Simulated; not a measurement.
## VAg3O4 (C2/c): the LDA gap against the k mesh of the density

Aim: see how gap, energy and time of VAg3O4 (C2/c) follow the k mesh of the density.

Method: DFT, LDA, plane waves, PAW.

## 1. Starting point

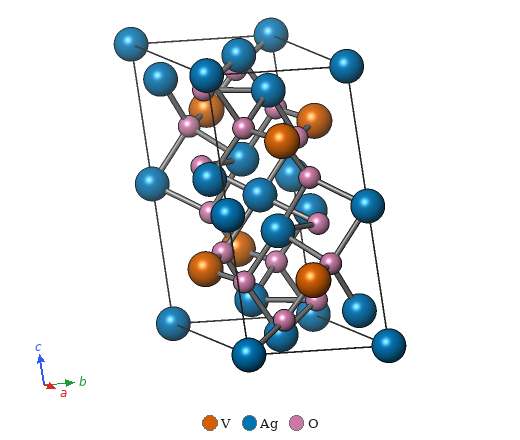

The starting structure, seen slightly off an axis (vanadium orange, silver blue, oxygen pink). This picture shows the conventional cell, with its axes. Bonds to atoms that aren't drawn are left out. Some periodic images of atoms are drawn too.

The cell and positions come from the Crystallography Open Database and are kept as given unless a step says otherwise. The default PAW set here is soft_2. Its files were made with PBE.

## 2. k mesh of the density: 2×2×2

File input.yaml:

```yaml
crystal:
  lattice:
    - [5.08835, -2.48935, 0.0]
    - [5.08835, 2.48935, 0.0]
    - [-4.4278563185, 0.0, 9.2053392351]
  atoms:
    - { symbol: V, position: [0.53616, 0.46384, 0.25] }
    - { symbol: V, position: [0.46384, 0.53616, 0.75] }
    - { symbol: Ag, position: [0.21932, 0.30098, 0.40231] }
    - { symbol: Ag, position: [0.69902, 0.78068, 0.09769] }
    - { symbol: Ag, position: [0.78068, 0.69902, 0.59769] }
    - { symbol: Ag, position: [0.30098, 0.21932, 0.90231] }
    - { symbol: Ag, position: [0.0, 0.0, 0.0] }
    - { symbol: Ag, position: [0.0, 0.0, 0.5] }
    - { symbol: O, position: [0.85462, 0.38242, 0.21073] }
    - { symbol: O, position: [0.61758, 0.14538, 0.28927] }
    - { symbol: O, position: [0.14538, 0.61758, 0.78927] }
    - { symbol: O, position: [0.38242, 0.85462, 0.71073] }
    - { symbol: O, position: [0.24073, 0.57213, 0.1027] }
    - { symbol: O, position: [0.42787, 0.75927, 0.3973] }
    - { symbol: O, position: [0.75927, 0.42787, 0.8973] }
    - { symbol: O, position: [0.57213, 0.24073, 0.6027] }
kpoints:
  mp_grid: { grid: [2, 2, 2] }
  band_path:
    path:
      - [0.0, 0.0, 0.0]
      - [-0.32367949, 0.32367949, 0.0]
      - [-0.67632051, -0.32367949, 0.0]
      - [-0.5, -0.5, 0.0]
      - [-0.5, -0.5, 0.5]
      - [-0.70813895, -0.29186105, 0.5]
      - [-0.29186105, 0.29186105, 0.5]
      - [0.0, 0.0, 0.5]
      - [-0.291311541, 0.291311541, 0.0]
      - [-0.097103847, 0.097103847, 0.0]
      - [-0.161839745, 0.161839745, 0.0]
    npoints: 1
hamiltonian:
  xc: lda
scf:
  occupations: { method: fixed }
  n_extra_bands: 9
output:
  eigenvalues: true
```

Run with:

```bash
$ dft run input.yaml --threads 24 --pin off --max-ram 82944MiB --backend cuda --events-out ev --progress --plain --runs-dir out --devices 1 --max-vram 78GiB
```

Numbers of over 12 decimals in the logs are rounded to 6 here.

The program printed:

```text
scf.n_extra_bands = 9 over 94 filled bands (N_el = 188.0): the run solves 103 bands
GPUs: using 1 of 1 available (devices: 1).
Engine: dft, aarch64-unknown-linux-gnu
Pseudopotentials: kind: paw
Pseudopotential: V, paw, valence charge 13, recommended cutoff 420 eV (normal), V.paw
Pseudopotential: Ag, paw, valence charge 19, recommended cutoff 420 eV (normal), Ag.paw
Pseudopotential: O, paw, valence charge 6, recommended cutoff 420 eV (normal), O.paw
Functional definition: SPW92
  exchange = slater_x
  correlation = pw_c
device memory: the entry about to start is reckoned to put 11.0 GiB on a device that reports 134.0 GiB free (of which the cap on the GPU budget leaves the run 78.0 GiB)
GPU FFT provider: cuFFT
GPU libraries: cuBLAS 13.8.1, cuFFT 12.4.0, cuSOLVER 12.3.2
GPU matrix products: emulated (plane waves: as basis.precision tells), large ones in fixed point in workspaces of 1.00 GiB
Crystal: 16 atoms, lattice volume = 233.202 Å³
Basis set: ecut = 420 eV, 4553 PW (Γ)
Bands: 103, of which v1, the nominal top of the filled ones, is band 94 counted from 1 (93 counted from 0)
Symmetry: 4 space group operations
Space group: C2/c (ITA 15), of the structure as read, at distance tolerance 6.2e-5 Å
k-points: 6 of 8
Non-local potential: V, projectors of the file, l = 0: 3, l = 1: 2, l = 2: 3, l = 3: 1
Non-local potential: Ag, projectors of the file, l = 0: 3, l = 1: 2, l = 2: 2, l = 3: 1
Non-local potential: O, projectors of the file, l = 0: 2, l = 1: 2, l = 2: 1
PAW form: soft (Blöchl's): semilocal exchange-correlation on the pseudo side does not see the compensation charge
PAW frozen core: V, regenerated for the run's functional, and the local potential with it (the file was generated under x = pbe(κ = 0.804, μ = 0.219515), c = pbe(β = 0.066725))
PAW frozen core: Ag, regenerated for the run's functional, and the local potential with it (the file was generated under x = pbe(κ = 0.804, μ = 0.219515), c = pbe(β = 0.066725))
PAW frozen core: O, regenerated for the run's functional, and the local potential with it (the file was generated under x = pbe(κ = 0.804, μ = 0.219515), c = pbe(β = 0.066725))
PAW one-centre angular grid: V, 590 points (default); XC on 64 Gauss nodes
PAW one-centre angular grid: Ag, 590 points (default); XC on 64 Gauss nodes
PAW one-centre angular grid: O, 110 points (default); XC on 64 Gauss nodes
Initial density: superposition of atomic densities (neutral atoms: chi_scale 0, normalization atom), corrected by the library's trained network
Initial wavefunctions: pseudopotential atomic-orbital guess
GPU buffer pool allocated for 115200 grid points (all kernels)
GPU transforms: local potential and band sums: pruned to the plane-wave sphere, on 40×40×72
Functional: x = slater, c = lda
SCF iter   1: F=—  HF=-54908.436618 eV  |F-HF|=—  |Δ(HF+E_count)|=         —  Δρ=1.81e-2  dr2=7.16e-1  ethr=1.77e-3  ⟨swp⟩=4.0  Hψ=1927  notcnv=0  defer=20
preconditioner: auto → Resta (q_TF=auto, 2.632 Å⁻¹)  ε∞=14.2  [insulator: Δε(μ)=0.885 eV  Ē_g=7.454 eV  n_scr=72 (ndim 8)  ℏωp=27.1 eV  f_vac=0.078  ε∞_Penn≈14.2]
SCF iter   2: F=—  HF=-54908.304312 eV  |F-HF|=—  |Δ(HF+E_count)|=   1.32e-1  Δρ=1.05e-2  dr2=2.75e-1  ethr=3.81e-4  ⟨swp⟩=2.3  Hψ=1062  notcnv=0  defer=37
SCF iter   3: F=—  HF=-54908.275897 eV  |F-HF|=—  |Δ(HF+E_count)|=   2.84e-2  Δρ=4.68e-3  dr2=5.44e-2  ethr=1.46e-4  ⟨swp⟩=2.2  Hψ=1037  notcnv=0  defer=32
SCF iter   4: F=—  HF=-54908.269011 eV  |F-HF|=—  |Δ(HF+E_count)|=   6.89e-3  Δρ=2.07e-3  dr2=1.09e-2  ethr=2.89e-5  ⟨swp⟩=2.0  Hψ=926  notcnv=0  defer=42
SCF iter   5: F=—  HF=-54908.264842 eV  |F-HF|=—  |Δ(HF+E_count)|=   4.17e-3  Δρ=7.64e-4  dr2=1.51e-3  ethr=5.80e-6  ⟨swp⟩=2.0  Hψ=929  notcnv=0  defer=42
SCF iter   6: F=—  HF=-54908.264534 eV  |F-HF|=—  |Δ(HF+E_count)|=   3.08e-4  Δρ=2.78e-4  dr2=2.18e-4  ethr=8.04e-7  ⟨swp⟩=2.0  Hψ=960  notcnv=0  defer=38
SCF iter   7: F=—  HF=-54908.263823 eV  |F-HF|=—  |Δ(HF+E_count)|=   7.11e-4  Δρ=8.65e-5  dr2=2.33e-5  ethr=1.16e-7  ⟨swp⟩=2.0  Hψ=926  notcnv=0  defer=15
SCF iter   8: F=—  HF=-54908.266204 eV  |F-HF|=—  |Δ(HF+E_count)|=   2.38e-3  Δρ=4.49e-5  dr2=6.41e-6  ethr=1.24e-8  ⟨swp⟩=2.8  Hψ=1073  notcnv=0  defer=15
SCF iter   9: F=—  HF=-54908.266203 eV  |F-HF|=—  |Δ(HF+E_count)|=   4.31e-7  Δρ=9.67e-6  dr2=3.89e-7  ethr=3.41e-9  ⟨swp⟩=2.0  Hψ=914  notcnv=0  defer=15
SCF iter  10: F=—  HF=-54908.266203 eV  |F-HF|=—  |Δ(HF+E_count)|=   1.48e-8  Δρ=7.28e-6  dr2=1.55e-7  ethr=5.32e-11  ⟨swp⟩=8.3  Hψ=1638  notcnv=0
SCF iter  11: F=-54908.266203 eV  HF=-54908.266203 eV  |F-HF|=9.32e-9  |Δ(HF+E_count)|=   2.13e-8  Δρ=2.16e-6  dr2=1.18e-8  ethr=5.32e-11  ⟨swp⟩=2.0  Hψ=1102  notcnv=0
SCF 1 converged in 11 iterations: F = -54908.266203 eV  dr2 = 1.18e-8
[...]
device memory: the entry about to start is reckoned to put 11.1 GiB on a device that reports 133.9 GiB free (of which the cap on the GPU budget leaves the run 78.0 GiB)
NSCF: frozen V_eff on 11 k-points
SCF converged after 11 iterations
Free energy (F): -54908.266203 eV
Harris-Foulkes:  -54908.266203 eV  (|F-HF|=9.32e-9)
Internal energy: -54908.266203 eV  (E = F + TS)
E sigma→0 (E₀):  -54908.266203 eV
Fermi energy:    9.354442 eV
--- Per-component energies (eV) ---
  E_band       = -2591.483408
  E_kinetic    = 5213.505721
  E_local      = -21886.547794  (includes V_loc(G=0)·N_el)
  E_nonlocal   = 845.682523
  E_hartree    = 9436.093114
  E_xc         = -1922.625135
  E_vxc        = -2459.535231  (∫ρ·V_xc dr)
  E_paw        = -25926.255554  (= ΣΔE_a)
  E_vpaw       = -3176.785182  (= ΣTr[D̂ρ^β])
  E_aug_tail   = 0.021687  (compensation charges beyond the density's cutoff)
  E_ewald      = -20673.957281
  E_core_change = 5.816516  (= ΣΔE_core)
  E_smearing   = -0.000000  (= −TS)
  E_closure    = -0.000000  (closes the sum)
  Σ components = -54908.266203   (vs F -54908.266203, Δ=0.00e0)
--- Band table (eV; the first three rows and the last of 6) ---
  k-point 0: bands = [... 90 lower, 8.6523, 8.7596, 8.8185, 8.9261, 10.3117, 11.3500, 11.5060, 11.5680, ... 5 higher]
  k-point 1: bands = [... 90 lower, 8.5832, 8.5832, 9.1010, 9.1010, 10.6134, 10.6134, 11.4748, 11.4748, ... 5 higher]
  k-point 2: bands = [... 90 lower, 8.4740, 8.6669, 9.1345, 9.1915, 10.9877, 11.4734, 11.5047, 11.7862, ... 5 higher]
  k-point 5: bands = [... 90 lower, 8.6728, 8.6728, 9.1589, 9.1589, 10.9863, 10.9863, 11.1740, 11.1740, ... 5 higher]
```

Wall time 1.3 s (1 × NVIDIA GB200 (shared by 2 runs) with 24 threads of Arm Neoverse V2, shared host); peak memory 1.1 GiB; 3.6 s of CPU time.

Numbers from this step:

| Property | Result |
| --- | --- |
| gap | 0.8134 eV |
| valence top at | k = (-0.291, 0.291, 0.000) |
| conduction bottom at | k = (-0.097, 0.097, 0.000) |
| least direct gap | 1.073 eV |

The gap is indirect, with the least direct gap 0.26 eV higher.

## 3. k mesh of the density: 4×4×2

Changes to input.yaml since step 2:

```diff
@@ -23,3 +23,3 @@
 kpoints:
-  mp_grid: { grid: [2, 2, 2] }
+  mp_grid: { grid: [4, 4, 2] }
   band_path:
```

The program printed:

```text
[...]
GPUs: using 1 of 1 available (devices: 1).
[...]
GPU FFT provider: cuFFT
GPU libraries: cuBLAS 13.8.1, cuFFT 12.4.0, cuSOLVER 12.3.2
[...]
Crystal: 16 atoms, lattice volume = 233.202 Å³
Basis set: ecut = 420 eV, 4553 PW (Γ)
Bands: 103, of which v1, the nominal top of the filled ones, is band 94 counted from 1 (93 counted from 0)
[... 1 set-up line as in the run before ...]
[...]
--- Band table (eV; the first three rows and the last of 14) ---
  k-point 0: bands = [... 90 lower, 8.6492, 8.7536, 8.8183, 8.9193, 10.3105, 11.3564, 11.5153, 11.5699, ... 5 higher]
  k-point 1: bands = [... 90 lower, 8.5803, 8.5803, 9.0968, 9.0968, 10.6137, 10.6137, 11.4816, 11.4816, ... 5 higher]
  k-point 2: bands = [... 90 lower, 8.4842, 8.6789, 8.8074, 9.1872, 10.4307, 11.3908, 11.5265, 11.5941, ... 5 higher]
  k-point 13: bands = [... 90 lower, 8.6683, 8.6683, 9.1568, 9.1568, 10.9902, 10.9902, 11.1755, 11.1755, ... 5 higher]
[key lines of the parts left out:]
SCF converged after 10 iterations
Free energy (F): -54908.302080 eV
Fermi energy:    9.452703 eV
```

It took 1.5 s on 1 × NVIDIA GB200 (shared by 2 runs) with 24 threads; peak memory 1 GiB.

Numbers from this step:

```yaml
gap: 0.8148 eV
valence_top_at: k = (-0.291, 0.291, 0.000)
conduction_bottom_at: k = (-0.097, 0.097, 0.000)
least_direct_gap: 1.076 eV
```

The gap is 0.815 eV, +0.001 eV from the run before at this level.

## 4. k mesh of the density: 6×6×4 (the default)

input.yaml, the sections that differ from step 3:

```yaml
kpoints:
  mp_grid: { grid: [6, 6, 4] }
  band_path:
    path:
      - [[0.0, 0.0, 0.0], [-0.32367949, 0.32367949, 0.0]]
      - [[-0.67632051, -0.32367949, 0.0], [-0.5, -0.5, 0.0], [0.0, 0.0, 0.0], [-0.5, -0.5, 0.5], [-0.70813895, -0.29186105, 0.5]]
      - [[-0.29186105, 0.29186105, 0.5], [0.0, 0.0, 0.5], [0.0, 0.0, 0.0]]
      - [[-0.5, 0.0, 0.5], [0.0, 0.0, 0.0], [-0.5, 0.0, 0.0]]
    npoints: 10
scf:
  occupations: { method: fermi_dirac, width: 0.02 }
  n_extra_bands: 9
# crystal, hamiltonian, output: as in step 3
```

The program printed:

```text
[...]
GPUs: using 1 of 1 available (devices: 1).
[...]
GPU FFT provider: cuFFT
GPU libraries: cuBLAS 13.8.1, cuFFT 12.4.0, cuSOLVER 12.3.2
[...]
Crystal: 16 atoms, lattice volume = 233.202 Å³
Basis set: ecut = 420 eV, 4553 PW (Γ)
Bands: 103, of which v1, the nominal top of the filled ones, is band 94 counted from 1 (93 counted from 0)
[... 1 set-up line as in the run before ...]
[...]
--- Band table (eV; the first three rows and the last of 47) ---
  k-point 0: bands = [... 90 lower, 8.6492, 8.7535, 8.8182, 8.9192, 10.3105, 11.3566, 11.5155, 11.5699, ... 5 higher]
  k-point 1: bands = [... 90 lower, 8.6323, 8.6605, 8.8880, 9.0894, 10.3648, 11.0818, 11.3943, 11.5648, ... 5 higher]
  k-point 2: bands = [... 90 lower, 8.5802, 8.5802, 9.0967, 9.0967, 10.6137, 10.6137, 11.4818, 11.4818, ... 5 higher]
  k-point 46: bands = [... 90 lower, 8.6682, 8.6682, 9.1567, 9.1567, 10.9902, 10.9902, 11.1755, 11.1755, ... 5 higher]
[key lines of the parts left out:]
SCF converged after 10 iterations
Free energy (F): -54908.302478 eV
Fermi energy:    9.871146 eV
```

Run time: 4 s. Hardware: 1 × NVIDIA GB200 (shared by 2 runs) with 24 threads; peak memory 1.1 GiB.

Numbers from this step:

- gap: 0.8149 eV
- valence top at: k = (-0.291, 0.291, 0.000)
- conduction bottom at: k = (-0.097, 0.097, 0.000)
- least direct gap: 1.076 eV

The gap is 0.815 eV, as in the run before at this level.

## 5. k mesh of the density: 8×8×4

input.yaml, the sections that differ from step 4:

```yaml
kpoints:
  mp_grid: { grid: [8, 8, 4] }
  band_path:
    path:
      - [0.0, 0.0, 0.0]
      - [-0.32367949, 0.32367949, 0.0]
      - [-0.67632051, -0.32367949, 0.0]
      - [-0.5, -0.5, 0.0]
      - [-0.5, -0.5, 0.5]
      - [-0.70813895, -0.29186105, 0.5]
      - [-0.29186105, 0.29186105, 0.5]
      - [0.0, 0.0, 0.5]
      - [-0.291311541, 0.291311541, 0.0]
      - [-0.097103847, 0.097103847, 0.0]
      - [-0.161839745, 0.161839745, 0.0]
    npoints: 1
scf:
  occupations: { method: fixed }
  n_extra_bands: 9
# crystal, hamiltonian, output: as in step 4
```

The program printed:

```text
[...]
GPUs: using 1 of 1 available (devices: 1).
[...]
concurrent solve slots: 20 of 24 are kept, ahead of what memory takes: no pass of the eigensolver takes more rounds on 20
[...]
GPU FFT provider: cuFFT
GPU libraries: cuBLAS 13.8.1, cuFFT 12.4.0, cuSOLVER 12.3.2
[...]
Crystal: 16 atoms, lattice volume = 233.202 Å³
Basis set: ecut = 420 eV, 4553 PW (Γ)
[...]
--- Band table (eV; the first three rows and the last of 78) ---
  k-point 0: bands = [... 90 lower, 8.6492, 8.7535, 8.8182, 8.9192, 10.3105, 11.3566, 11.5155, 11.5699, ... 5 higher]
  k-point 1: bands = [... 90 lower, 8.6323, 8.6605, 8.8880, 9.0894, 10.3648, 11.0818, 11.3943, 11.5648, ... 5 higher]
  k-point 2: bands = [... 90 lower, 8.5802, 8.5802, 9.0967, 9.0967, 10.6137, 10.6137, 11.4818, 11.4818, ... 5 higher]
  k-point 77: bands = [... 90 lower, 8.6682, 8.6682, 9.1567, 9.1567, 10.9902, 10.9902, 11.1755, 11.1755, ... 5 higher]
[key lines of the parts left out:]
SCF converged after 10 iterations
Free energy (F): -54908.302627 eV
Fermi energy:    9.452620 eV
```

It took 4.6 s on 1 × NVIDIA GB200 (shared by 2 runs) with 24 threads; peak memory 1 GiB.

This step gave:

* gap: 0.8149 eV
* valence top at: k = (-0.291, 0.291, 0.000)
* conduction bottom at: k = (-0.097, 0.097, 0.000)
* least direct gap: 1.076 eV

The gap is 0.815 eV, as in the run before at this level.

## 6. The series

Differences are against the last row; a negative gap means that bands overlap, and a run with a band path holds that path's time. Times are wall times on 1 × NVIDIA GB200 (shared by 2 runs) with 24 threads of Arm Neoverse V2, shared host, good to a factor of about two.

| k mesh of the density | gap (eV) | direct gap (eV) | gap error (eV) | energy error (meV/atom) | irreducible k | time |
| --- | --- | --- | --- | --- | --- | --- |
| 2×2×2 | 0.813 | 1.073 | −0.001 | +2.3 | 6 | 1.3 s |
| 4×4×2 | 0.815 | 1.076 | +0.000 | +0.0 | 14 | 1.5 s |
| 6×6×4 | 0.815 | 1.076 | +0.000 | +0.0 | 47 | 4 s |
| 8×8×4 | 0.815 | 1.076 | +0.000 | +0.0 | 78 | 4.6 s |

## 7. Outcome

| Property | Result |
| --- | --- |
| 2×2×2 | 0.813 eV |
| 4×4×2 | 0.815 eV |
| 6×6×4 | 0.815 eV |
| 8×8×4 | 0.815 eV |

**Reading.** The gap holds to 0.02 eV from 2×2×2 on, the cheapest setting tried. At 2×2×2 the gap is off by −0.001 eV and the energy by +2 meV/atom. The gap is read over the mesh and added points near the edges, so meshes differ mainly through the density and, for a hybrid, the exchange operator. The runs have no spin polarisation. For a closed low-spin shell that is the natural state; where a d or f shell is open it is a constraint, and the gap is then not the crystal's own.

[Paths, hosts, dates, memory and timing lines, banners, echoed tables and standing remarks are left out of the program output.]

[Logs are printed without paths, hosts, clocks, repeated set-up lines and the standing remarks that a program may print on its own settings, such as how far it seeks lower states.]

[Runs of the session that timed out or met a known fault of the program may be left out.]

[Cells called generated may have been cut or substituted from an entry of the Crystallography Open Database or the Materials Project.]

[Hosts, paths, dates, database ids (printed as entryN), source tags and the programs' standing remarks are cut or masked in the printed files.]
